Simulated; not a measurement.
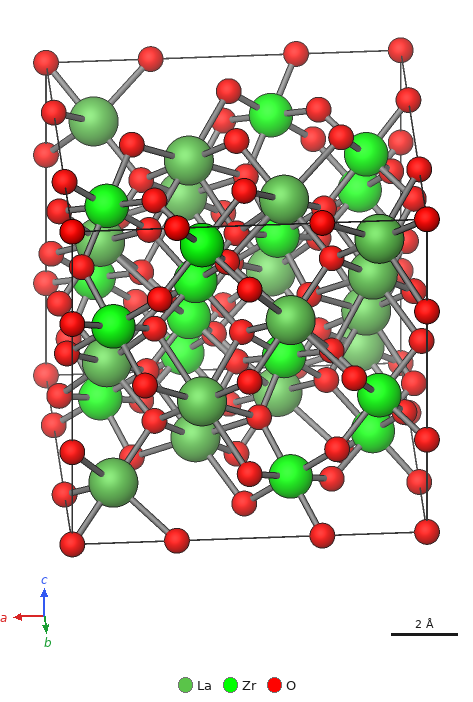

*The structure (ball-and-stick view of the cell 4 times as large as that of the calculation, set on its symmetry axes, seen at an oblique angle).*

# Field-gradient calculation, with input and output: La2Zr2O7 (part 1 of 2)

- system: La2Zr2O7 (22 atoms in the cell)
- method: DFT, PBE, plane waves, PAW, no spin polarisation

The structure derives from an entry of the Crystallography Open Database. Figures and captions count atoms from 1; the log counts them from 0 in places.

## Input file
```yaml
crystal:
  lattice:
    - [0.0, 5.393, 5.393]
    - [5.393, 0.0, 5.393]
    - [5.393, 5.393, 0.0]
  atoms:
    - { symbol: La, position: [0.125, 0.125, 0.125] }
    - { symbol: La, position: [0.625, 0.125, 0.125] }
    - { symbol: La, position: [0.125, 0.125, 0.625] }
    - { symbol: La, position: [0.125, 0.625, 0.125] }
    - { symbol: Zr, position: [0.625, 0.625, 0.625] }
    - { symbol: Zr, position: [0.125, 0.625, 0.625] }
    - { symbol: Zr, position: [0.625, 0.625, 0.125] }
    - { symbol: Zr, position: [0.625, 0.125, 0.625] }
    - { symbol: O, position: [0.705, 0.295, 0.295] }
    - { symbol: O, position: [0.545, 0.955, 0.545] }
    - { symbol: O, position: [0.295, 0.705, 0.705] }
    - { symbol: O, position: [0.955, 0.545, 0.955] }
    - { symbol: O, position: [0.295, 0.705, 0.295] }
    - { symbol: O, position: [0.545, 0.545, 0.955] }
    - { symbol: O, position: [0.705, 0.295, 0.705] }
    - { symbol: O, position: [0.955, 0.955, 0.545] }
    - { symbol: O, position: [0.545, 0.955, 0.955] }
    - { symbol: O, position: [0.295, 0.295, 0.705] }
    - { symbol: O, position: [0.955, 0.545, 0.545] }
    - { symbol: O, position: [0.705, 0.705, 0.295] }
    - { symbol: O, position: [0.0, 0.0, 0.0] }
    - { symbol: O, position: [0.25, 0.25, 0.25] }
kpoints:
  mp_grid: { grid: [4, 4, 4] }
scf:
  occupations: { method: fermi_dirac, width: 0.02 }
hamiltonian:
  xc: pbe
  pseudopotentials: { kind: paw }
output:
  forces: true
  stress: true
  populations: true
  efg:
    quadrupole_moments_barn: { La: 0.206, Zr: -0.176, O: -0.02558 }
    contact_densities: true
  write_density: true
  write_potential: true
  elf: true
  volumetric_format: npy
basis:
  ecutrho_ratio: 8
```

Hardware: 1 thread of Arm Neoverse V1, 24 GiB of memory available, shared host.

Command:
```bash
dft run input.yaml --threads 1 --pin off --max-ram 3072MiB --backend cpu --events-out ev --progress --plain --runs-dir out
```

## Log
```
La: projections on atomic orbitals take those of the free atom [Kr 4d10] 4f0 5s2 5p6 5d1 6s2, of charge +0.00 (hamiltonian.pseudopotentials.projection_atoms); the dataset's partial waves leave at most 1.9e-5 of an orbital's norm unspanned inside its sphere
Zr, La: output.efg is read without spin–orbit coupling, which moves field gradients at and beside such atoms by some per cent and up to a factor of two; PAW files take it under magnetization.noncollinear and magnetization.spin_orbit
Engine: dft, aarch64-unknown-linux-gnu
Pseudopotentials: kind: paw
Pseudopotential: La, paw, valence charge 11, recommended cutoff 420 eV (normal), La.paw
Pseudopotential: Zr, paw, valence charge 12, recommended cutoff 420 eV (normal), Zr.paw
Pseudopotential: O, paw, valence charge 6, recommended cutoff 420 eV (normal), O.paw
Functional definition: PBE
  parameter kappa = 0.804
  parameter beta = 0.06672455060314922
  exchange = pbe_x(kappa = kappa, mu = beta*pi^2/3)
  correlation = pbe_c(beta = beta)
Crystal: 22 atoms, lattice volume = 313.705 Å³
Basis set: ecut = 420 eV, 6183 PW (Γ), exchange–correlation on 150×150×150 points (8 copies of the dense FFT grid, shifted against one another)
Bands: 110, of which v1, the nominal top of the filled ones, is band 88 counted from 1 (87 counted from 0)
Symmetry: 48 space group operations
Space group: Fd-3m (ITA 227), of the structure as read, at distance tolerance 6.8e-5 Å
k-points: 8 of 64
Non-local potential: La, projectors of the file, l = 0: 3, l = 1: 2, l = 2: 2, l = 3: 3
Non-local potential: Zr, projectors of the file, l = 0: 3, l = 1: 2, l = 2: 2, l = 3: 2
Non-local potential: O, projectors of the file, l = 0: 2, l = 1: 2, l = 2: 1
PAW form: soft (Blöchl's): semilocal exchange-correlation on the pseudo side does not see the compensation charge
PAW one-centre angular grid: La, 590 points (default); XC on 64 Gauss nodes
PAW one-centre angular grid: Zr, 590 points (default); XC on 64 Gauss nodes
PAW one-centre angular grid: O, 110 points (default); XC on 64 Gauss nodes
Initial density: superposition of atomic densities (neutral atoms: chi_scale 0, normalization atom), corrected by the library's trained network
Initial wavefunctions: pseudopotential atomic-orbital guess
Functional: x = pbe(κ = 0.804, μ = 0.2195149727645171), c = pbe(β = 0.06672455060314922)
SCF iter   1: F=—  HF=-49722.041929 eV  |F-HF|=—  |Δ(HF+E_count)|=         —  Δρ=2.67e-3  dr2=5.66e-2  ethr=1.77e-3  ⟨swp⟩=5.8  Hψ=3360  notcnv=0
preconditioner: auto → Resta (q_TF=auto, 2.478 Å⁻¹)  ε∞=4.4  [insulator: Δε(μ)=4.234 eV  Ē_g=14.466 eV  σ=0.020 eV  W_gap=1.00  n_scr=64 (ndim 8)  ℏωp=26.5 eV  f_vac=0.026  D(μ)=0.00/eV (n_scr^D=0)  ε∞_Penn≈4.4]
SCF iter   2: F=—  HF=-49722.033378 eV  |F-HF|=—  |Δ(HF+E_count)|=   8.55e-3  Δρ=1.53e-3  dr2=1.45e-2  ethr=3.22e-5  ⟨swp⟩=3.2  Hψ=1750  notcnv=0  defer=131
SCF iter   3: F=—  HF=-49722.032149 eV  |F-HF|=—  |Δ(HF+E_count)|=   1.23e-3  Δρ=1.04e-3  dr2=4.32e-3  ethr=8.25e-6  ⟨swp⟩=3.5  Hψ=1397  notcnv=0  defer=131
SCF iter   4: F=—  HF=-49722.031387 eV  |F-HF|=—  |Δ(HF+E_count)|=   7.63e-4  Δρ=3.05e-4  dr2=3.11e-4  ethr=2.45e-6  ⟨swp⟩=2.2  Hψ=1350  notcnv=0  defer=131
SCF iter   5: F=—  HF=-49722.031428 eV  |F-HF|=—  |Δ(HF+E_count)|=   4.14e-5  Δρ=8.00e-5  dr2=1.92e-5  ethr=1.77e-7  ⟨swp⟩=2.0  Hψ=1324  notcnv=0  defer=131
SCF iter   6: F=—  HF=-49722.031248 eV  |F-HF|=—  |Δ(HF+E_count)|=   1.80e-4  Δρ=7.73e-5  dr2=1.51e-5  ethr=1.09e-8  ⟨swp⟩=2.0  Hψ=1496  notcnv=0  defer=131
SCF iter   7: F=—  HF=-49722.031246 eV  |F-HF|=—  |Δ(HF+E_count)|=   2.51e-6  Δρ=9.75e-6  dr2=3.21e-7  ethr=8.60e-9  ⟨swp⟩=2.0  Hψ=1264  notcnv=0  defer=131
SCF iter   8: F=-49722.031246 eV  HF=-49722.031246 eV  |F-HF|=2.10e-8  |Δ(HF+E_count)|=   2.40e-7  Δρ=2.86e-6  dr2=2.43e-8  ethr=5.68e-11  ⟨swp⟩=16.0  Hψ=7010  notcnv=0
SCF 1 converged in 8 iterations: F = -49722.031246 eV  dr2 = 2.43e-8
  greatest PAW one-centre occupation: 0.995 electrons in one spin orbital (limit 2), on the Zr atom at site 7 (counted from 0), in its partial waves of l = 0
```

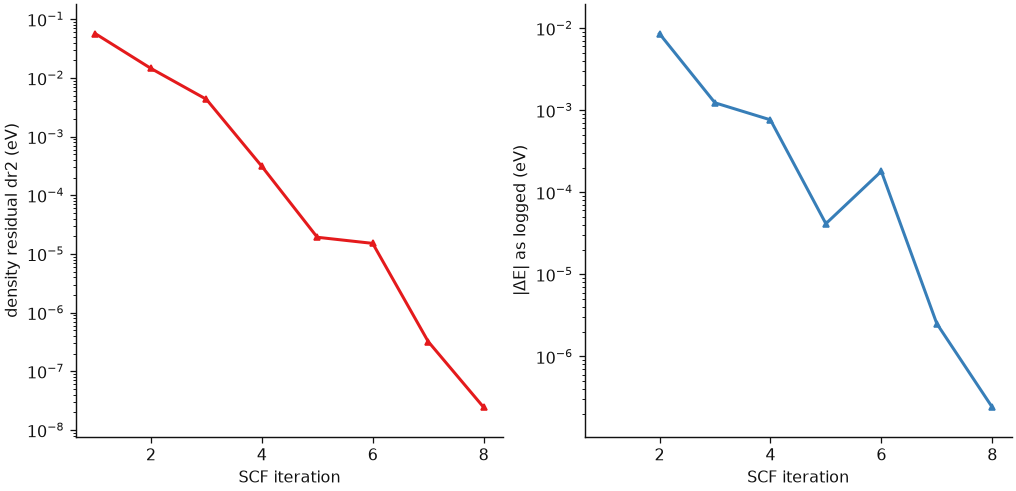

*Convergence of the self-consistent field: density residual dr2 and size of the energy change against the SCF iteration.*

The residual falls at every step.

```
SCF converged after 8 iterations
Free energy (F): -49722.031246 eV
Harris-Foulkes:  -49722.031246 eV  (|F-HF|=2.10e-8)
Internal energy: -49722.031246 eV  (E = F + TS)
E sigma→0 (E₀):  -49722.031246 eV
Fermi energy:    11.608348 eV
--- Per-component energies (eV) ---
  E_band       = -458.308214
  E_kinetic    = 4577.233153
  E_local      = -8813.515542  (includes V_loc(G=0)·N_el)
  E_nonlocal   = 1358.269068
  E_hartree    = 3092.886786
  E_xc         = -2253.741570
  E_vxc        = -2693.462550  (∫ρ·V_xc dr)
  E_paw        = -35692.568006  (= ΣΔE_a)
  E_vpaw       = -1072.608208  (= ΣTr[D̂ρ^β])
  E_aug_tail   = 0.001996  (compensation charges beyond the density's cutoff)
  E_ewald      = -11990.597130
  E_smearing   = -0.000000  (= −TS)
  E_closure    = -0.000000  (closes the sum)
  Σ components = -49722.031246   (vs F -49722.031246, Δ=0.00e0)
--- Forces (eV/Å), atoms counted from 1 ---
  atom   1  La     0.00000000    -0.00000000    -0.00000000
  atom   2  La    -0.00000000     0.00000000     0.00000000
  atom   3  La    -0.00000000    -0.00000000    -0.00000000
  atom   4  La     0.00000000     0.00000000     0.00000000
  atom   5  Zr     0.00000000    -0.00000000    -0.00000000
  atom   6  Zr     0.00000000     0.00000000     0.00000000
  atom   7  Zr     0.00000000     0.00000000     0.00000000
  atom   8  Zr     0.00000000     0.00000000    -0.00000000
  atom   9  O     -0.34789875     0.00000000    -0.00000000
  atom  10  O     -0.00000000    -0.34789875    -0.00000000
  atom  11  O      0.34789875    -0.00000000    -0.00000000
  atom  12  O      0.00000000     0.34789875    -0.00000000
  atom  13  O     -0.00000000    -0.34789875     0.00000000
  atom  14  O      0.00000000     0.00000000    -0.34789875
  atom  15  O      0.00000000     0.34789875     0.00000000
  atom  16  O      0.00000000     0.00000000     0.34789875
  atom  17  O      0.34789875     0.00000000     0.00000000
  atom  18  O     -0.00000000    -0.00000000    -0.34789875
  atom  19  O     -0.34789875     0.00000000     0.00000000
  atom  20  O     -0.00000000     0.00000000     0.34789875
  atom  21  O      0.00000000    -0.00000000    -0.00000000
  atom  22  O     -0.00000000    -0.00000000     0.00000000
  max |Σ_I F_I| component: 5.72e-17 eV/Å
--- Stress (GPa, compression-positive) ---
        4.074721      -0.000000      -0.000000
       -0.000000       4.074721       0.000000
        0.000000       0.000000       4.074721
  P = ⅓ Tr σ = 4.0747 GPa (40.747 kbar)
--- PAW observables at the nuclei: V_zz in 10²¹ V/m², potentials from the cell's mean, atoms counted from 1 ---
  atom   1  La V_zz =   -16.174099   η = 0.0000   by run symmetry: allowed   C_q = -80.5641 MHz
            electrostatic potential = -9876.705223 V   contact ρ = 2247067.752284 e/Å³
  atom   2  La V_zz =   -16.174099   η = 0.0000   by run symmetry: allowed   C_q = -80.5641 MHz
            electrostatic potential = -9876.705223 V   contact ρ = 2247067.752284 e/Å³
  atom   3  La V_zz =   -16.174099   η = 0.0000   by run symmetry: allowed   C_q = -80.5641 MHz
            electrostatic potential = -9876.705223 V   contact ρ = 2247067.752284 e/Å³
  atom   4  La V_zz =   -16.174099   η = 0.0000   by run symmetry: allowed   C_q = -80.5641 MHz
            electrostatic potential = -9876.705223 V   contact ρ = 2247067.752284 e/Å³
  atom   5  Zr V_zz =   +10.679648   η = 0.0000   by run symmetry: allowed   C_q = -45.4490 MHz
            electrostatic potential = -5926.027861 V   contact ρ = 490531.373843 e/Å³
  atom   6  Zr V_zz =   +10.679648   η = 0.0000   by run symmetry: allowed   C_q = -45.4490 MHz
            electrostatic potential = -5926.027861 V   contact ρ = 490531.373843 e/Å³
  atom   7  Zr V_zz =   +10.679648   η = 0.0000   by run symmetry: allowed   C_q = -45.4490 MHz
            electrostatic potential = -5926.027861 V   contact ρ = 490531.373843 e/Å³
  atom   8  Zr V_zz =   +10.679648   η = 0.0000   by run symmetry: allowed   C_q = -45.4490 MHz
            electrostatic potential = -5926.027861 V   contact ρ = 490531.373843 e/Å³
  atom   9  O  V_zz =    -1.968965   η = 0.8531   by run symmetry: allowed   C_q = +1.2178 MHz
            electrostatic potential = -627.811198 V   contact ρ = 2157.104008 e/Å³
  atom  10  O  V_zz =    -1.968965   η = 0.8531   by run symmetry: allowed   C_q = +1.2178 MHz
            electrostatic potential = -627.811198 V   contact ρ = 2157.104008 e/Å³
  atom  11  O  V_zz =    -1.968965   η = 0.8531   by run symmetry: allowed   C_q = +1.2178 MHz
            electrostatic potential = -627.811198 V   contact ρ = 2157.104008 e/Å³
  atom  12  O  V_zz =    -1.968965   η = 0.8531   by run symmetry: allowed   C_q = +1.2178 MHz
            electrostatic potential = -627.811198 V   contact ρ = 2157.104008 e/Å³
  atom  13  O  V_zz =    -1.968965   η = 0.8531   by run symmetry: allowed   C_q = +1.2178 MHz
            electrostatic potential = -627.811198 V   contact ρ = 2157.104008 e/Å³
  atom  14  O  V_zz =    -1.968965   η = 0.8531   by run symmetry: allowed   C_q = +1.2178 MHz
            electrostatic potential = -627.811198 V   contact ρ = 2157.104008 e/Å³
  atom  15  O  V_zz =    -1.968965   η = 0.8531   by run symmetry: allowed   C_q = +1.2178 MHz
            electrostatic potential = -627.811198 V   contact ρ = 2157.104008 e/Å³
  atom  16  O  V_zz =    -1.968965   η = 0.8531   by run symmetry: allowed   C_q = +1.2178 MHz
            electrostatic potential = -627.811198 V   contact ρ = 2157.104008 e/Å³
  atom  17  O  V_zz =    -1.968965   η = 0.8531   by run symmetry: allowed   C_q = +1.2178 MHz
            electrostatic potential = -627.811198 V   contact ρ = 2157.104008 e/Å³
  atom  18  O  V_zz =    -1.968965   η = 0.8531   by run symmetry: allowed   C_q = +1.2178 MHz
            electrostatic potential = -627.811198 V   contact ρ = 2157.104008 e/Å³
  atom  19  O  V_zz =    -1.968965   η = 0.8531   by run symmetry: allowed   C_q = +1.2178 MHz
            electrostatic potential = -627.811198 V   contact ρ = 2157.104008 e/Å³
  atom  20  O  V_zz =    -1.968965   η = 0.8531   by run symmetry: allowed   C_q = +1.2178 MHz
            electrostatic potential = -627.811198 V   contact ρ = 2157.104008 e/Å³
  atom  21  O  V_zz =    +0.000000   η = 0.0000   by run symmetry: forbidden   C_q = -0.0000 MHz
            electrostatic potential = -627.468939 V   contact ρ = 2158.172976 e/Å³
  atom  22  O  V_zz =    +0.000000   η = 0.0000   by run symmetry: forbidden   C_q = -0.0000 MHz
            electrostatic potential = -627.468939 V   contact ρ = 2158.172976 e/Å³
--- Band table (eV; the first three rows and the last of 8) ---
  k-point 0: bands = ["-37.3558", "-37.3385", "-37.3385", "-37.3385", "-20.4802", "-20.2955", "-20.2955", "-20.2955", "-15.8290", "-15.7812", "-15.7812", "-15.7812", "-15.7663", "-15.7663", "-15.4420", "-15.4420", "-15.4420", "-15.4343", "-15.4343", "-15.4343", "-8.9881", "-7.0852", "-6.8768", "-6.6355", "-6.6355", "-6.6355", "-6.5011", "-6.5011", "-6.3522", "-6.3522", "-6.2115", "-6.2115", "-6.2115", "-5.4658", "-4.2587", "-4.2587", "-4.2587", "-3.9092", "-3.9092", "-3.9092", "-3.4216", "-3.4216", "-3.4216", "-3.2083", "-3.2083", "-1.5569", "5.6403", "5.6403", "5.6403", "5.8902", "5.8902", "5.8902", "6.2132", "6.2132", "6.2132", "6.2703", "6.4815", "6.4815", "6.4815", "7.1476", "7.1476", "7.6814", "8.1435", "8.1435", "8.1435", "8.2447", "8.2447", "8.2447", "8.4297", "8.4297", "8.4297", "8.4769", "8.4769", "8.4769", "8.4893", "8.4893", "8.4893", "8.6721", "8.6721", "8.6721", "8.9354", "8.9354", "9.0502", "9.0502", "9.0502", "9.5156", "9.5156", "9.5156", "13.7494", "14.2676", "14.2676", "14.3062", "14.3062", "14.3062", "14.3809", "14.3809", "14.4077", "14.4077", "14.4077", "14.4360", "14.4562", "14.4562", "14.4562", "14.5629", "14.5629", "14.5629", "14.5780", "14.6661", "14.6661", "14.6661"]
  k-point 1: bands = ["-37.3540", "-37.3403", "-37.3385", "-37.3385", "-20.4620", "-20.3157", "-20.2959", "-20.2959", "-15.8109", "-15.7731", "-15.7731", "-15.7454", "-15.7262", "-15.7262", "-15.4914", "-15.4914", "-15.4909", "-15.4419", "-15.4359", "-15.4359", "-8.8463", "-7.3927", "-7.0003", "-6.7857", "-6.7857", "-6.5438", "-6.5438", "-6.5381", "-6.1708", "-6.1708", "-6.1181", "-6.1181", "-6.0471", "-5.5516", "-4.2802", "-4.2802", "-3.9109", "-3.9073", "-3.8594", "-3.8594", "-3.5020", "-3.4759", "-3.4759", "-3.3048", "-3.3048", "-1.7994", "5.7933", "5.7933", "5.8980", "6.1092", "6.1092", "6.1578", "6.2670", "6.3448", "6.3448", "6.4315", "6.5726", "6.5726", "6.7332", "7.1077", "7.1077", "7.4715", "7.7145", "7.7145", "7.9208", "7.9878", "8.0642", "8.0642", "8.2862", "8.3459", "8.3459", "8.4041", "8.4041", "8.4388", "8.5003", "8.5186", "8.5186", "8.5985", "8.8134", "8.8134", "8.9253", "8.9253", "9.0470", "9.0470", "9.1030", "9.1544", "9.3848", "9.3848", "13.8868", "14.0670", "14.1388", "14.1388", "14.2891", "14.2891", "14.3425", "14.3730", "14.3962", "14.3962", "14.4559", "14.4858", "14.4858", "14.5394", "14.5394", "14.5545", "14.5545", "14.5830", "14.5902", "14.6448", "14.6448", "14.6532"]
```

Run time: the run behind this (22 atoms in its input) took 59 s on one thread of Arm Neoverse V1. The machine was shared, so the time is rough. The program was a development build.
